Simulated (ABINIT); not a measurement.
Two runs on Al2O3 (Corundum).

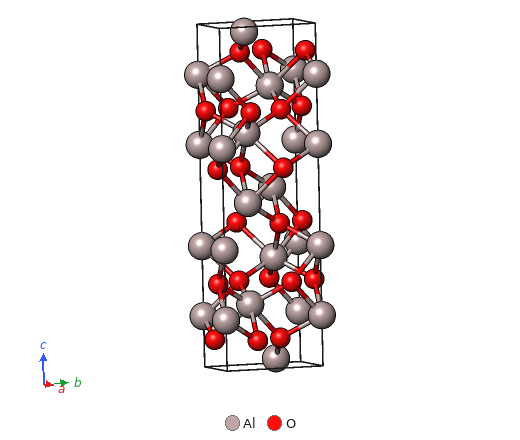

The structure (aluminium light grey, oxygen red). Some periodic images of atoms are drawn too.

```
Al O
1.0
     2.38025    1.37424    4.33187
    -2.38025    1.37424    4.33187
     0.00000   -2.74848    4.33187
Al O
4 6
Direct
  0.35216 0.35216 0.35216
  0.14784 0.14784 0.14784
  0.64784 0.64784 0.64784
  0.85216 0.85216 0.85216
  0.55668 0.94332 0.25000
  0.25000 0.55668 0.94332
  0.94332 0.25000 0.55668
  0.44332 0.05668 0.75000
  0.75000 0.44332 0.05668
  0.05668 0.75000 0.44332
```

The cell and positions come from the Crystallography Open Database and are kept as given unless a step says otherwise.

The first (ABINIT, G0W0 on PBE, norm-conserving files, 2×2×2 mesh, 156 bands, screening to 106.1 eV, Godby-Needs plasmon pole) moved the gap on the mesh from 6.27 eV to 8.27 eV.

Q: What gap does the second give (ABINIT, G0W0 on PBE, norm-conserving files, 2×2×2 mesh, 156 bands, screening to 106.1 eV, contour deformation)?

8.29 eV, that is +0.02 eV from the first. These two treatments agree here; that need not hold for other pole counts or grids.

The 2×2×2 mesh is coarse for this cell, which bears on the long-range parts of exchange and screening.

Wall times in the study that this comes from, which may hold more runs than are used here (ABINIT, PBE, Al2O3, 10 atoms, cutoff 36 Ha), all on 4 MPI ranks of Arm Neoverse V1, shared host:

| run | k-mesh | bands | screening cutoff | frequencies | wall time |
| --- | --- | --- | --- | --- | --- |
| SCF | 6×6×6 | – | – | – | 84 s |
| states at fixed density | 2×2×2 | 170 | – | – | 49 s |
| screening | 2×2×2 | 156 | 3.9 Ha | plasmon pole | 36 s |
| G0W0 self-energy | 2×2×2 | 156 | 3.9 Ha | plasmon pole | 55 s |
| screening | 2×2×2 | 156 | 3.9 Ha | – | 39 s |
| G0W0 self-energy | 2×2×2 | 156 | 3.9 Ha | contour deformation | 38 s |

Each time is that of one step. Some steps read the files of earlier runs, which need not all be listed here.

[Paths, hosts, dates, memory and timing lines, banners, echoed tables and standing remarks are left out of the program output.]

[Logs are printed without paths, hosts, clocks, repeated set-up lines and the standing remarks that a program may print on its own settings, such as how far it seeks lower states.]

[Runs of the session that timed out or met a known fault of the program may be left out.]

[Hosts, paths, dates, database ids (printed as entryN), source tags and the programs' standing remarks are cut or masked in the printed files.]

[G0W0 gaps are taken among the corrected bands and points alone; a level outside them can change the order at an edge.]

[Where the unnamed code stands beside ABINIT at settings called matched, ABINIT's density can come from a denser mesh and the files from another edition; pairs whose starting gaps differed by over 0.03 eV were left out, so agreement reads better than it is.]
